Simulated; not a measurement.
Consider BaNa2V2CoO8, space group P-3m1.

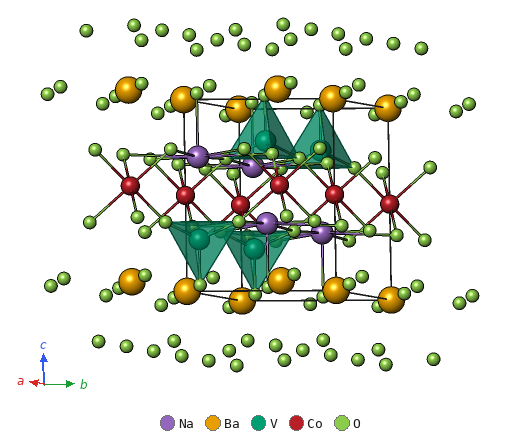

The structure (sodium purple, barium orange, vanadium teal, cobalt red, oxygen green). 2×1×1 cells are drawn. Some periodic images of atoms are drawn too.

Symmetry: P-3m1, No. 164, trigonal system. The conventional cell has a = 5.549 Å, b = 5.549 Å, c = 7.074 Å, α = 90.00°, β = 90.00°, γ = 120.00°. Na has 10 O at 2.35 to 2.92 Å nearest. Nearest to Ba lie 12 O at 2.78 to 3.20 Å. Nearest to V lie 4 O at 1.68 to 1.69 Å. Nearest to Co lie 6 O at 2.07 Å. Nearest to O lie 1 V at 1.68 Å and 1 Na at 2.35 Å and 3 Ba at 3.20 Å. O has 1 V at 1.69 Å and 1 Co at 2.07 Å and 3 Na at 2.78 to 2.92 Å and 1 Ba at 2.78 Å nearest. Farther neighbours and most contacts between anions are not listed.

```
Na Ba V Co O
1.0
     5.54890    0.00000    0.00000
    -2.77445    4.80549    0.00000
     0.00000    0.00000    7.07410
Na Ba V Co O
2 1 2 1 8
Direct
  0.66667 0.33333 0.66590
  0.33333 0.66667 0.33410
  0.00000 0.00000 0.00000
  0.33333 0.66667 0.76420
  0.66667 0.33333 0.23580
  0.00000 0.00000 0.50000
  0.66667 0.33333 0.99810
  0.33333 0.66667 0.00190
  0.33800 0.16900 0.31930
  0.83100 0.16900 0.31930
  0.83100 0.66200 0.31930
  0.16900 0.33800 0.68070
  0.16900 0.83100 0.68070
  0.66200 0.83100 0.68070
```

Method: PBEsol; plane-wave spin-polarised DFT, collinear, default PAW files, exchange couplings from one run's states. Settings: cutoff 420 eV, 6×6×4 k-mesh, Fermi-Dirac occupations, smearing width 0.1 eV, search for lower states off, 6×6×4 mesh for the sums, bands up to c120, PAW set soft 2, starting moments on Co, summing to 2.6 μB. The run is spin-polarised. Functional: PBEsol. Couplings at constrained moments. The cell is a database entry; whether it is the phase that this substance takes at low temperature was not checked, so the results belong to this structure alone. Left out of this account: 1 Monte Carlo run that failed a check (kept pairs that miss the full mean field or do not join the spins in all directions, a cold end out of equilibrium, or a doubtful anisotropy). The program's own search for lower states was off in the run that this rests on. This state has no gap, for one spin at least.

Adiabatic magnons with no anisotropy gap and no damping.

Q: Give the magnon branches at this level of theory.

Without anisotropy a common turn of all spins costs nothing, so the lowest branch starts at zero at Γ. It rises as q², as in a ferromagnet. On this path the spectrum ends at 29.2 meV (at H). No branch goes negative on this path.

The magnon branches at the labelled points (meV):

```
point  branch 1
    Γ       0.0
    M      25.0
    K      28.1
    Γ       0.0
    A       1.1
    L      26.0
    H      29.2
```

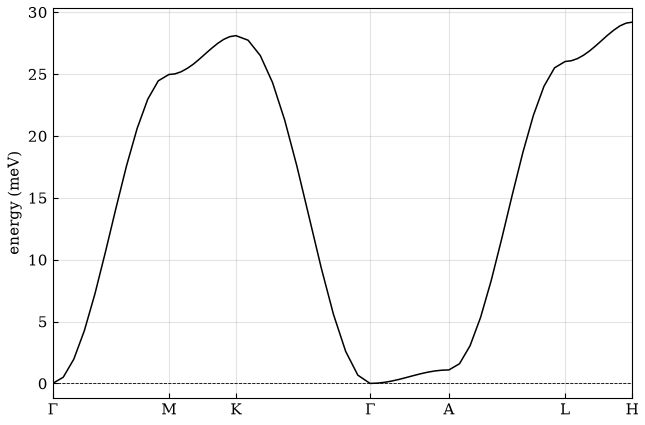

Magnon branches along the path.

The run (SCF, exchange couplings and bands, from a saved state, PBEsol, spin-polarised, BaNa2V2CoO8, 14 atoms, k-mesh 6×6×4, cutoff 420 eV) took 3 min on 8 threads of Arm Neoverse V2, shared host. The earlier runs whose files it reads are not counted.

[Logs and program files are shortened in this print: banners, set-up blocks, solver, clock and traceback lines can be left out without a mark of their own.]

[Logs are printed without paths, hosts, clocks, repeated set-up lines and the standing remarks that a program may print on its own settings, such as how far it seeks lower states.]

[Hosts, paths, dates, database ids (printed as entryN), source tags and the programs' standing remarks are cut or masked in the printed files.]

[Where a cell is said to come from a database of computed structures, the database is the Materials Project.]
